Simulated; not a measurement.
## Single-point calculation, with input and output: W

System: W (I4/mmm, 1 atom in the cell).
Method: DFT PBE, scalar-relativistic, plane waves, PAW, no spin polarisation.

The structure derives from an entry of the Crystallography Open Database. It belongs to a series of runs on one base structure; here: strain +0.015 along x and y, -0.015 along z, atoms carried along. Figures and captions count atoms from 1; the log counts them from 0 in places.

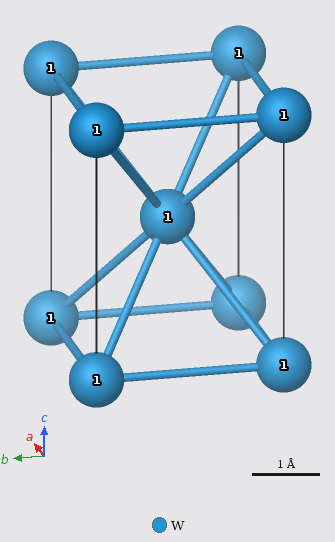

*The structure as given in the input (ball-and-stick view of the cell 2 times as large as that of the calculation, set on its symmetry axes, seen at an oblique angle; atoms are numbered from 1 in the order of the input).*

Input:
```yaml
crystal:
  lattice:
    - [0.0, 2.06045, 1.99955]
    - [2.06045, 0.0, 1.99955]
    - [2.06045, 2.06045, 0.0]
  atoms:
    - { symbol: W, position: [0.0, 0.0, 0.0] }
basis:
  ecutwfc: 420
kpoints:
  mp_grid: { grid: [20, 20, 20] }
hamiltonian:
  xc: pbe
scf:
  occupations: { method: methfessel_paxton, width: 0.2 }
output:
  forces: true
  stress: true
  eigenvalues: true
```

Launch command:
```bash
dft run input.yaml --threads 1 --pin off --max-ram 2560MiB --backend cpu --events-out ev --progress --plain --runs-dir out
```

Output:
```
Engine: dft, x86_64-unknown-linux-gnu
Pseudopotentials: kind: paw
Pseudopotential: W, paw, valence charge 14, recommended cutoff 420 eV (normal), W.paw
Functional definition: PBE
  parameter kappa = 0.804
  parameter beta = 0.06672455060314922
  exchange = pbe_x(kappa = kappa, mu = beta*pi^2/3)
  correlation = pbe_c(beta = beta)
Crystal: 1 atoms, lattice volume = 16.978 Å³
Basis set: ecut = 420 eV, 331 PW (Γ), exchange–correlation on 40×40×40 points (8 copies of the dense FFT grid, shifted against one another)
Bands: 11, of which v1, the nominal top of the filled ones, is band 7 counted from 1 (6 counted from 0)
Symmetry: 16 space group operations
Space group: I4/mmm (ITA 139), of the structure as read, at distance tolerance 2.6e-5 Å
k-points: 641 of 8000
Non-local potential: W, projectors of the file, l = 0: 3, l = 1: 2, l = 2: 2, l = 3: 1
PAW form: soft (Blöchl's): semilocal exchange-correlation on the pseudo side does not see the compensation charge
PAW one-centre angular grid: W, 590 points (default); XC on 64 Gauss nodes
Initial density: superposition of atomic densities (neutral atoms: chi_scale 0, normalization atom), corrected by the library's trained network
Initial wavefunctions: pseudopotential atomic-orbital guess
Functional: x = pbe(κ = 0.804, μ = 0.2195149727645171), c = pbe(β = 0.06672455060314922)
SCF iter   1: F=—  HF=-10384.335020 eV  |F-HF|=—  |Δ(HF+E_count)|=         —  Δρ=3.60e-3  dr2=1.24e-3  ethr=1.77e-3  ⟨swp⟩=5.0  Hψ=38312  notcnv=0
preconditioner: auto → none  [metal: Δε(μ)=0.003 eV  Ē_g=8.211 eV  σ=0.200 eV  W_gap=0.01  n_scr=0 (ndim 8)  ℏωp=22.1 eV  f_vac=0.000  D(μ)=1.29/eV (n_scr^D=14)]
SCF iter   2: F=—  HF=-10384.334476 eV  |F-HF|=—  |Δ(HF+E_count)|=   5.44e-4  S|Δr|=    0.00e0  Δρ=1.47e-3  dr2=1.41e-4  ethr=8.85e-6  ⟨swp⟩=1.5  Hψ=12776  notcnv=0
SCF iter   3: F=—  HF=-10384.334486 eV  |F-HF|=—  |Δ(HF+E_count)|=   9.75e-6  S|Δr|=    0.00e0  Δρ=3.02e-4  dr2=4.68e-6  ethr=1.01e-6  ⟨swp⟩=1.0  Hψ=7082  notcnv=0
SCF iter   4: F=—  HF=-10384.334487 eV  |F-HF|=—  |Δ(HF+E_count)|=   1.52e-6  S|Δr|=    0.00e0  Δρ=2.43e-5  dr2=2.52e-8  ethr=7.14e-10  ⟨swp⟩=4.7  Hψ=34962  notcnv=0
SCF iter   5: F=-10384.334487 eV  HF=-10384.334487 eV  |F-HF|=7.97e-10  |Δ(HF+E_count)|=   2.21e-8  S|Δr|=    0.00e0  Δρ=4.97e-6  dr2=1.01e-9  ethr=1.80e-10  ⟨swp⟩=2.1  Hψ=23053  notcnv=0
SCF 1 converged in 5 iterations: F = -10384.334487 eV  dr2 = 1.01e-9
  greatest PAW one-centre occupation: 1.000 electrons in one spin orbital (limit 2), on the W atom at site 0 (counted from 0), in its partial waves of l = 0
SCF converged after 5 iterations
Stability not checked: this state was not tested for a lower state beside it, because cold or Methfessel-Paxton smearing, or corrected tetrahedra, fill the levels in a way that the test cannot read (fill_not_monotonic; see scf.lower_state_search)
Free energy (F): -10384.334487 eV
Harris-Foulkes:  -10384.334487 eV  (|F-HF|=7.97e-10)
Internal energy: -10384.333851 eV  (E = F + TS)
E sigma→0 (E₀):  -10384.334328 eV
Entropy (-TS):   -0.000636 eV (-0.636 meV/atom)
Fermi energy:    20.496145 eV
--- Per-component energies (eV) ---
  E_band       = -103.367241
  E_kinetic    = 447.504929
  E_local      = -647.482256  (includes V_loc(G=0)·N_el)
  E_nonlocal   = 0.534817
  E_hartree    = 229.118622
  E_xc         = -265.921510
  E_vxc        = -237.449825  (∫ρ·V_xc dr)
  E_paw        = -8562.281215  (= ΣΔE_a)
  E_vpaw       = -124.711762  (= ΣTr[D̂ρ^β])
  E_aug_tail   = -0.000053  (compensation charges beyond the density's cutoff)
  E_ewald      = -1585.807185
  E_smearing   = -0.000636  (= −TS)
  E_closure    = 0.000000  (closes the sum)
  Σ components = -10384.334487   (vs F -10384.334487, Δ=0.00e0)
--- Forces (eV/Å), atoms counted from 1 ---
  atom   1  W     -0.00000000     0.00000000    -0.00000000
  max |Σ_I F_I| component: 9.86e-32 eV/Å
--- Stress (GPa, compression-positive) ---
       -5.031143       0.000000       0.000000
        0.000000      -5.031143       0.000000
        0.000000       0.000000     -15.348950
  P = ⅓ Tr σ = -8.4704 GPa (-84.704 kbar)
--- Band table (eV; the first three rows and the last of 641) ---
  k-point 0: bands = ["-53.1914", "-16.9092", "-16.9092", "-16.8868", "11.6661", "19.8271", "19.8271", "20.2029", "22.6417", "23.1887", "33.2254"]
  k-point 1: bands = ["-53.1892", "-16.9312", "-16.9132", "-16.8944", "11.7722", "19.7861", "19.8767", "20.2121", "22.6033", "23.1374", "33.4372"]
  k-point 2: bands = ["-53.1828", "-17.0059", "-16.9247", "-16.9050", "12.0817", "19.6174", "20.0077", "20.2987", "22.5165", "23.0097", "34.0221"]
  k-point 640: bands = ["-53.0622", "-17.8538", "-17.3148", "-17.3148", "15.2478", "16.1103", "23.7461", "25.2194", "25.9853", "25.9853", "31.6034"]
```

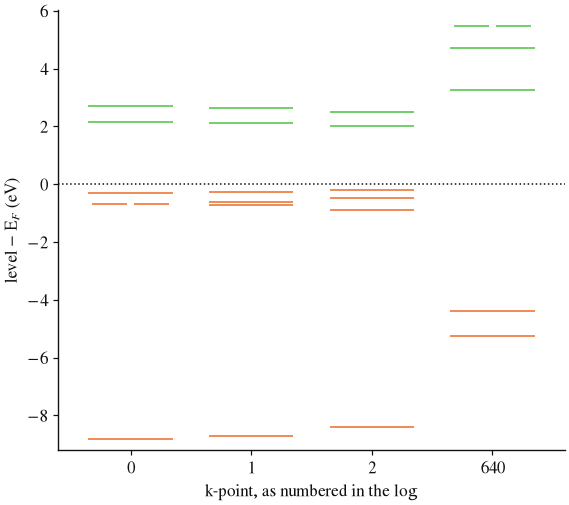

*Kohn–Sham levels near the Fermi level (dotted) at the few k-points that the log prints; levels within 0.02 eV of each other stand side by side.*

The system is metallic on the full mesh.

Results in brief:

- outcome: converged
- space group (tolerance 0.01 Å): I4/mmm (139)
- electrons treated: 14
- free energy: −10384.3345 eV
- Fermi energy: 20.496 eV
- gap on the k-point mesh: none (metallic)
- pressure: −8.47 GPa
- largest force (length of the vector): under 0.001 eV/Å
- hardware: 1 thread of Intel Xeon (Granite Rapids), 32 GiB of memory available, shared host
- wall time: 4.7 s
- peak memory: 0.45 GiB

Notes:

Spin–orbit coupling is left out, which matters for W.
